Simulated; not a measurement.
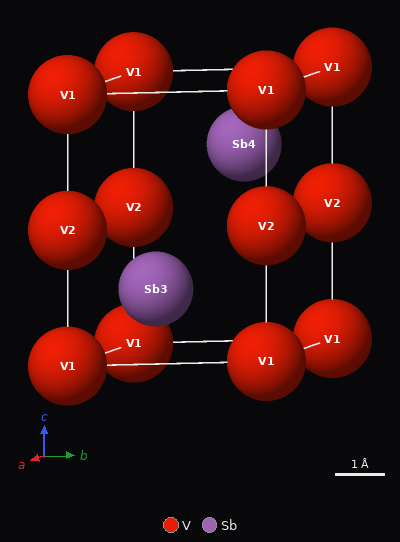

Fig. 1: The structure as given in the input (spheres-only view of the cell of the calculation, seen slightly off an axis; atoms are numbered from 1 in the order of the input).

## Run report: VSb, single-point calculation

System: VSb (4 atoms in the cell).
Method: DFT PBEsol, scalar-relativistic, plane waves, PAW, spin-polarised.

The structure derives from a Materials Project entry. Figures and captions count atoms from 1; the log counts them from 0 in places.

Input file:
```yaml
crystal:
  lattice:
    - [4.1400578263, 0.0, 0.0]
    - [-2.0700289132, 3.5853952507, 0.0]
    - [0.0, 0.0, 5.590919]
  atoms:
    - { symbol: V, position: [0.0, 0.0, 0.0], spin: 2.0 }
    - { symbol: V, position: [0.0, 0.0, 0.5], spin: 2.0 }
    - { symbol: Sb, position: [0.6666666667, 0.3333333333, 0.25] }
    - { symbol: Sb, position: [0.3333333333, 0.6666666667, 0.75] }
basis:
  ecutwfc: 420
kpoints:
  mp_grid: { grid: [12, 12, 8] }
hamiltonian:
  xc: pbesol
scf:
  occupations: { method: gaussian, width: 0.1 }
  lower_state_search: "off"
output:
  forces: true
  stress: true
  eigenvalues: true
  populations: true
  write_density: true
  write_potential: true
  elf: true
  volumetric_format: npy
magnetization:
  spin_polarized: true
```

Launched with:
```bash
dft run input.yaml --threads 1 --pin off --max-ram 2560MiB --backend cpu --events-out ev --progress --plain --runs-dir out
```

The program's output:
```
Engine: dft, aarch64-unknown-linux-gnu
Pseudopotentials: kind: paw
Pseudopotential: V, paw, valence charge 13, recommended cutoff 420 eV (normal), V.paw
Pseudopotential: Sb, paw, valence charge 15, recommended cutoff 420 eV (normal), Sb.paw
Functional definition: PBEsol
  exchange = pbesol_x
  correlation = pbesol_c
Crystal: 4 atoms, lattice volume = 82.990 Å³
Basis set: ecut = 420 eV, 1615 PW (Γ), exchange–correlation on 60×60×80 points (8 copies of the dense FFT grid, shifted against one another)
Bands: 36, of which v1, the nominal top of the filled ones, is band 28 counted from 1 (27 counted from 0)
Symmetry: 24 space group operations
Space group: P63/mmc (ITA 194), of the structure as read, at distance tolerance 4.4e-5 Å
Magnetic group: BNS 194.263 (UNI 1493), of the structure as read, at distance tolerance 4.4e-5 Å
k-points: 95 of 1152
Non-local potential: V, projectors of the file, l = 0: 3, l = 1: 2, l = 2: 3, l = 3: 1
Non-local potential: Sb, projectors of the file, l = 0: 2, l = 1: 2, l = 2: 2, l = 3: 2
PAW form: soft (Blöchl's): semilocal exchange-correlation on the pseudo side does not see the compensation charge
PAW frozen core: V, regenerated for the run's functional, and the local potential with it (the file was generated under x = pbe(κ = 0.804, μ = 0.2195149727645171), c = pbe(β = 0.06672455060314922))
PAW frozen core: Sb, regenerated for the run's functional, and the local potential with it (the file was generated under x = pbe(κ = 0.804, μ = 0.2195149727645171), c = pbe(β = 0.06672455060314922))
PAW one-centre angular grid: V, 590 points (default); XC on 64 Gauss nodes
PAW one-centre angular grid: Sb, 590 points (default); XC on 64 Gauss nodes
Initial density: superposition of atomic densities (chi_scale 0.1, normalization cell)
Starting moments: Σ|m| = 4 μB on 2 of 4 sites
Initial wavefunctions: pseudopotential atomic-orbital guess
Functional: x = pbesol(κ = 0.804, μ = 0.12345679012345678), c = pbesol(β = 0.046)
SCF iter   1: F=—  HF=-18586.820875 eV  |F-HF|=—  |Δ(HF+E_count)|=         —  Δρ=3.72e-2 (↑2.90e-2 ↓3.72e-2)  dr2=1.90e0  dr2_m=6.39e-1  M=3.027 μB ∫|m|=3.437 μB  β_m=0.30  ethr=3.10e-3  ⟨swp⟩=5.8  Hψ=25593  notcnv=0
preconditioner: auto → Kerker (q_TF=auto, 2.555 Å⁻¹)  [metal: Δε(μ)=0.007 eV  Ē_g=5.479 eV  σ=0.100 eV  W_gap=0.04  n_scr=22 (ndim 8)  ℏωp=18.2 eV  f_vac=0.000  D(μ)=3.99/eV (n_scr^D=34)]
spin=Collinear: Kerker preconditioning applied to the charge; magnetization (m = ρ↑ − ρ↓) channel mixes plain (no charge-response kernel on spin).
SCF iter   2: F=—  HF=-18586.763327 eV  |F-HF|=—  |Δ(HF+E_count)|=   5.75e-2  Δρ=2.76e-2 (↑2.76e-2 ↓2.58e-2)  dr2=8.53e-1  dr2_m=4.32e-1  M=2.927 μB ∫|m|=3.324 μB  β_m=0.30  ethr=3.10e-3  ⟨swp⟩=2.0  Hψ=9463  notcnv=0  defer=317
SCF iter   3: F=—  HF=-18586.645080 eV  |F-HF|=—  |Δ(HF+E_count)|=   1.18e-1  Δρ=2.07e-2 (↑2.07e-2 ↓1.70e-2)  dr2=1.76e-1  dr2_m=2.45e-1  M=2.909 μB ∫|m|=3.305 μB  β_m=0.30  ethr=1.52e-3  ⟨swp⟩=2.1  Hψ=8922  notcnv=0  defer=320
SCF iter   4: F=—  HF=-18586.647714 eV  |F-HF|=—  |Δ(HF+E_count)|=   2.63e-3  Δρ=1.33e-2 (↑1.33e-2 ↓1.26e-2)  dr2=1.87e-2  dr2_m=1.24e-1  M=2.924 μB ∫|m|=3.322 μB  β_m=1.00  ethr=3.15e-4  ⟨swp⟩=2.1  Hψ=11404  notcnv=0  defer=324
SCF iter   5: F=—  HF=-18586.702916 eV  |F-HF|=—  |Δ(HF+E_count)|=   5.52e-2  Δρ=1.85e-3 (↑1.85e-3 ↓1.54e-3)  dr2=3.98e-3  dr2_m=1.43e-3  M=2.918 μB ∫|m|=3.343 μB  β_m=0.30  ethr=3.34e-5  ⟨swp⟩=2.0  Hψ=13551  notcnv=0  defer=320
SCF iter   6: F=—  HF=-18586.705006 eV  |F-HF|=—  |Δ(HF+E_count)|=   2.09e-3  Δρ=1.75e-3 (↑1.65e-3 ↓1.75e-3)  dr2=1.05e-3  dr2_m=1.77e-3  M=2.897 μB ∫|m|=3.315 μB  β_m=0.30  ethr=7.12e-6  ⟨swp⟩=2.9  Hψ=11914  notcnv=0  defer=320
Mixer restart at iter 6: flushing history
spin-set hold released at iteration 6 (site moments contracting): the magnetisation degrees of freedom join the quasi-Newton model from the next iteration; the mixer history was flushed
SCF iter   7: F=—  HF=-18586.705953 eV  |F-HF|=—  |Δ(HF+E_count)|=   9.47e-4  Δρ=1.66e-3 (↑1.66e-3 ↓1.64e-3)  dr2=5.99e-4  dr2_m=1.87e-3  M=2.882 μB ∫|m|=3.293 μB  β_m=0.65  ethr=1.87e-6  ⟨swp⟩=2.0  Hψ=10622  notcnv=0  defer=320
SCF iter   8: F=—  HF=-18586.709804 eV  |F-HF|=—  |Δ(HF+E_count)|=   3.85e-3  Δρ=1.17e-3 (↑8.91e-4 ↓1.17e-3)  dr2=1.78e-4  dr2_m=7.95e-4  M=2.823 μB ∫|m|=3.206 μB  β_m=0.82  ethr=1.07e-6  ⟨swp⟩=2.0  Hψ=11921  notcnv=0  defer=320
SCF iter   9: F=—  HF=-18586.710233 eV  |F-HF|=—  |Δ(HF+E_count)|=   4.29e-4  Δρ=9.61e-4 (↑9.61e-4 ↓1.76e-4)  dr2=7.98e-4  dr2_m=1.91e-4  M=2.797 μB ∫|m|=3.168 μB  β_m=0.78  ethr=3.18e-7  ⟨swp⟩=2.0  Hψ=11957  notcnv=0  defer=317
SCF iter  10: F=—  HF=-18586.710161 eV  |F-HF|=—  |Δ(HF+E_count)|=   7.17e-5  Δρ=1.58e-4 (↑1.17e-4 ↓1.58e-4)  dr2=5.37e-5  dr2_m=4.18e-6  M=2.792 μB ∫|m|=3.160 μB  β_m=0.76  ethr=3.18e-7  ⟨swp⟩=2.0  Hψ=11920  notcnv=0  defer=317
SCF iter  11: F=—  HF=-18586.710155 eV  |F-HF|=—  |Δ(HF+E_count)|=   6.34e-6  Δρ=5.07e-5 (↑5.07e-5 ↓4.14e-5)  dr2=1.69e-6  dr2_m=1.30e-6  M=2.788 μB ∫|m|=3.154 μB  β_m=0.88  ethr=9.59e-8  ⟨swp⟩=2.2  Hψ=8970  notcnv=0  defer=317
SCF iter  12: F=—  HF=-18586.710156 eV  |F-HF|=—  |Δ(HF+E_count)|=   1.69e-6  Δρ=1.09e-5 (↑1.09e-5 ↓5.34e-6)  dr2=1.37e-7  dr2_m=1.93e-8  M=2.786 μB ∫|m|=3.151 μB  β_m=0.91  ethr=3.02e-9  ⟨swp⟩=2.1  Hψ=11838  notcnv=0  defer=317
SCF iter  13: F=-18586.710156 eV  HF=-18586.710156 eV  |F-HF|=7.46e-10  |Δ(HF+E_count)|=  3.60e-10  Δρ=1.72e-6 (↑1.72e-6 ↓1.19e-6)  dr2=3.91e-9  dr2_m=8.30e-10  M=2.786 μB ∫|m|=3.151 μB  ethr=1.79e-10  ⟨swp⟩=11.8  Hψ=37946  notcnv=0
SCF 1 converged in 13 iterations: F = -18586.710156 eV  dr2 = 3.91e-9
  greatest PAW one-centre occupation: 0.999 electrons in one spin orbital (limit 2), on the V atom at site 1 (counted from 0), in its partial waves of l = 0
```

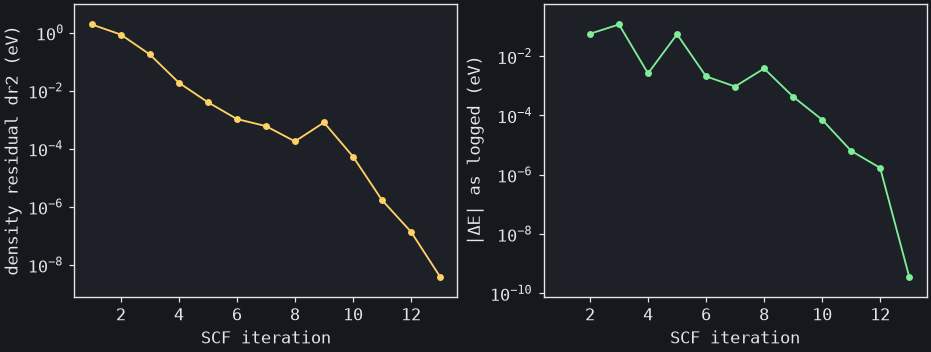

Fig. 2: Convergence of the self-consistent field: density residual dr2 and size of the energy change against the SCF iteration. The residual comes down, with one marked jump up, by a factor of about 4, at step 9.

```
SCF converged after 13 iterations
Magnetization: 2.7859 μB (29.3930 up, 26.6070 down)
Absolute magnetization: 3.1579 μB (∫|ρ↑−ρ↓|, with the PAW one-centre terms)
Spin contamination: 0.0576 ħ² per cell (⟨S²⟩ above its minimum at these occupations)
Per-site moments (μB) at R_I (Å): [(1.3022748235531916, 1.1421862105106848), (1.3022748235531918, 1.1421862105106848), (-0.06810193452324267, 1.1421862105106848), (-0.06810193452324266, 1.1421862105106848)]
Free energy (F): -18586.710156 eV
Harris-Foulkes:  -18586.710156 eV  (|F-HF|=7.46e-10)
Internal energy: -18586.691190 eV  (E = F + TS)
E sigma→0 (E₀):  -18586.700673 eV
Entropy (-TS):   -0.018966 eV (-4.742 meV/atom)
Fermi energy:    12.580363 eV
--- Per-component energies (eV) ---
  E_band       = -645.862977
  E_kinetic    = 1086.802562
  E_local      = -5162.440155  (includes V_loc(G=0)·N_el)
  E_nonlocal   = 648.607649
  E_hartree    = 2348.548420
  E_xc         = -532.578077
  E_vxc        = -521.344054  (∫ρ·V_xc dr)
  E_paw        = -11179.252192  (= ΣΔE_a)
  E_vpaw       = -1394.587052  (= ΣTr[D̂ρ^β])
  E_aug_tail   = 0.000519  (compensation charges beyond the density's cutoff)
  E_ewald      = -5797.342987
  E_core_change = 0.963072  (= ΣΔE_core)
  E_smearing   = -0.018966  (= −TS)
  E_closure    = -0.000000  (closes the sum)
  Σ components = -18586.710156   (vs F -18586.710156, Δ=0.00e0)
--- Forces (eV/Å), atoms counted from 1 ---
  atom   1  V     -0.00000000    -0.00000000     0.00000000
  atom   2  V      0.00000000    -0.00000000     0.00000000
  atom   3  Sb    -0.00000000     0.00000000     0.00000000
  atom   4  Sb     0.00000000    -0.00000000     0.00000000
  max |Σ_I F_I| component: 1.39e-17 eV/Å
--- Stress (GPa, compression-positive) ---
       -4.479838      -0.000000       0.000000
       -0.000000      -4.479838       0.000000
        0.000000       0.000000      -4.646213
  P = ⅓ Tr σ = -4.5353 GPa (-45.353 kbar)
--- Band table (eV; the first three rows and the last of 190) ---
  k-point 0 ↑: bands = ["-51.8668", "-51.8307", "-25.9004", "-25.9004", "-25.8727", "-25.8647", "-25.8647", "-25.5563", "-15.9152", "-15.9152", "-15.8857", "-15.8829", "-15.8812", "-15.8812", "-15.8622", "-15.8622", "-15.8553", "-15.8553", "1.0911", "4.3554", "7.3849", "9.4970", "9.4970", "10.7333", "11.3717", "11.3717", "12.0651", "12.0651", "13.3972", "13.3972", "13.4266", "13.4266", "15.1400", "15.5625", "15.7560", "16.7726"]
  k-point 1 ↑: bands = ["-51.8655", "-51.8321", "-25.8990", "-25.8990", "-25.8661", "-25.8661", "-25.8609", "-25.5686", "-15.9140", "-15.9140", "-15.8856", "-15.8830", "-15.8828", "-15.8828", "-15.8616", "-15.8616", "-15.8554", "-15.8554", "1.1631", "4.0629", "7.7642", "9.5570", "9.5570", "10.7938", "11.4182", "11.4182", "11.8609", "11.8609", "12.9801", "12.9801", "14.0038", "14.0038", "14.7750", "15.1563", "16.1073", "16.7301"]
  k-point 2 ↑: bands = ["-51.8616", "-51.8360", "-25.8952", "-25.8952", "-25.8700", "-25.8700", "-25.8271", "-25.6034", "-15.9106", "-15.9106", "-15.8870", "-15.8870", "-15.8852", "-15.8832", "-15.8604", "-15.8604", "-15.8559", "-15.8559", "1.3776", "3.4487", "8.6257", "9.7348", "9.7348", "10.9347", "11.3987", "11.3987", "11.5543", "11.5543", "12.6571", "12.6571", "14.1946", "14.3083", "14.6692", "14.6692", "16.5898", "16.5898"]
  k-point 94 ↓: bands = ["-50.5748", "-50.5748", "-24.7227", "-24.7227", "-24.4898", "-24.4898", "-24.4872", "-24.4872", "-15.9229", "-15.9229", "-15.9189", "-15.9189", "-15.8961", "-15.8961", "-15.8714", "-15.8714", "-15.8693", "-15.8693", "3.5502", "3.5502", "8.2495", "8.2495", "9.0775", "9.0775", "11.4036", "11.4036", "13.2288", "13.2288", "13.4735", "13.4735", "14.2279", "14.2279", "14.4939", "14.4939", "17.6025", "17.6025"]
--- Löwdin populations: 4 sites ---
  site symbol       q [e]    m [muB]
     0      V     12.5622     1.5449
     1      V     12.5622     1.5449
     2     Sb     15.2911    -0.1789
     3     Sb     15.2911    -0.1789
  spilling = 0.005241 (of n_electrons = 56.000000)
```

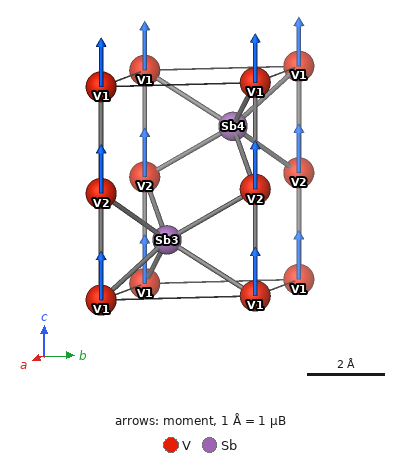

Fig. 3: Magnetic moments of the sites as blue arrows (ball-and-stick view of the cell of the calculation, seen slightly off an axis; atoms are numbered from 1 in the order of the input); small moments hardly show. The run is collinear, so the axis drawn is arbitrary. Site moments: V1, V2 (1.30 μB); Sb3, Sb4 (−0.07 μB). They are counted near the atoms and needn't add up to the moment of the cell.

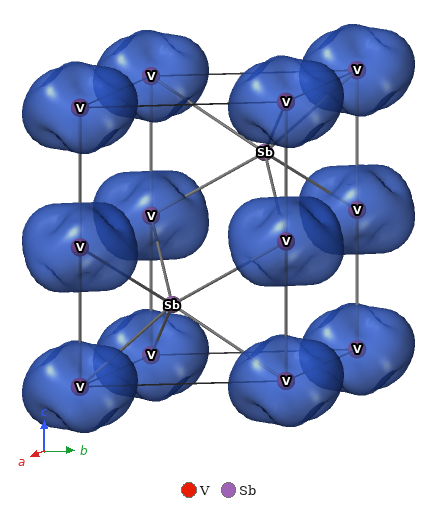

Fig. 4: Isosurface of the spin density at +0.06 e/Å³ (blue), seen slightly off an axis. Sticks mark near contacts. The outline is the cell set on symmetry axes. The cell of the calculation (4 atoms) carries 2.8 μB net. In a PAW calculation such maps are meaningful between the atoms, not at the nuclei.

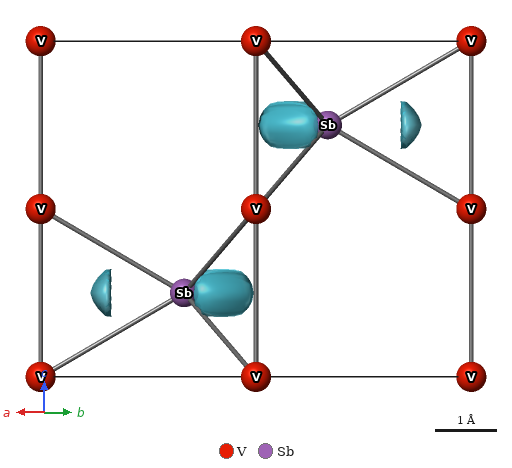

Fig. 5: Isosurface of the electron localisation function at 0.6 (cyan), seen along [110]. Core shells and regions of very low density are left out. Sticks mark near contacts. The outline is the cell set on symmetry axes. Along the contacts the grid gives the following. V–Sb (2.77 Å): the ELF is about 0.50 at the midpoint (metallic bonding. V–V (2.80 Å): the ELF is about 0.35 at the midpoint, which marks nearly free electrons, as in a simple metal.

Results in brief:

```csv
quantity,value
outcome,converged
space group (tolerance 0.01 Å),P6₃/mmc (194)
electrons treated,56
free energy,−18586.7102 eV
Fermi energy,12.580 eV
gap on the k-point mesh,none (metallic)
net moment of the cell,2.79 μB
integrated absolute moment,3.16 μB
pressure,−4.54 GPa
largest force (length of the vector),under 0.001 eV/Å
hardware,"1 thread of Arm Neoverse V2, 24 GiB of memory available, shared host"
wall time,37 s
peak memory,0.62 GiB
```
